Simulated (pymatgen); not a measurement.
# Sr₂Zn₃As₂O₂: X-ray and neutron lines compared

Sr₂Zn₃As₂O₂ (space group I4/mmm, No. 139), with a = 4.132 Å and c = 19.120 Å (computed by DFT). Both patterns were computed from this one structure by kinematic theory, for Cu Kα radiation (1.5418 Å) and neutrons of 1.494 Å (nuclear scattering alone). The axis Q = 4π sin θ/λ doesn’t depend on the wavelength, so lines of the same planes stand at the same place.

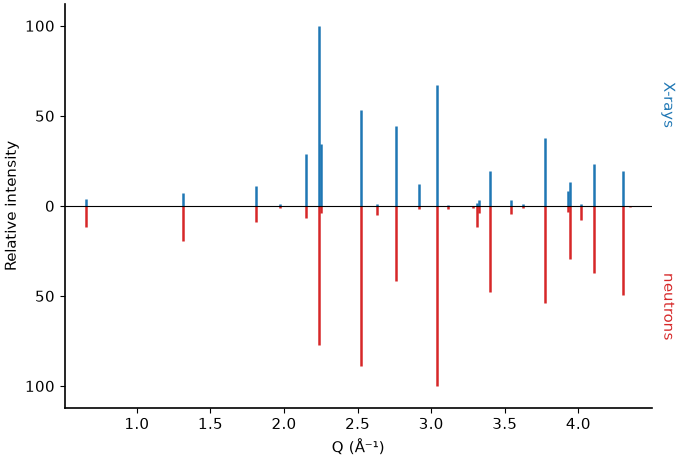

In the range that both cover, (105) (d = 2.807 Å) is the strongest line with X-rays and (200) (d = 2.066 Å) with neutrons. (114) goes from 53 % with X-rays to 89 % with neutrons. (112) goes from 34 % with X-rays to 4 % with neutrons. X-rays scatter from electrons, so Sr with 38 of them outweighs O with 8, and the atoms' scattering falls off towards high Q. Neutrons scatter from nuclei, without such a fall-off, and with scattering lengths that have nothing to do with the number of electrons: 7.0 fm for Sr, 6.6 fm for As, 5.7 fm for Zn and 5.8 fm for O. The X-ray pattern was computed with B factors of 0.5 to 0.9 Å², the neutron pattern with B factors of 0.6 to 1.2 Å². Both patterns are scaled to their strongest line in the range shown; lines under about 0.5 % are missing. The structure is taken as given: this run doesn't tell whether it is the form that the compound takes at room conditions.

What the underlying runs cost (pymatgen, Sr2Zn3As2O2), all on 1 thread of Arm Neoverse V1, shared host:

| run | wall time |
| --- | --- |
| X-ray powder pattern | 1.6 s |
| neutron powder pattern | 1.5 s |
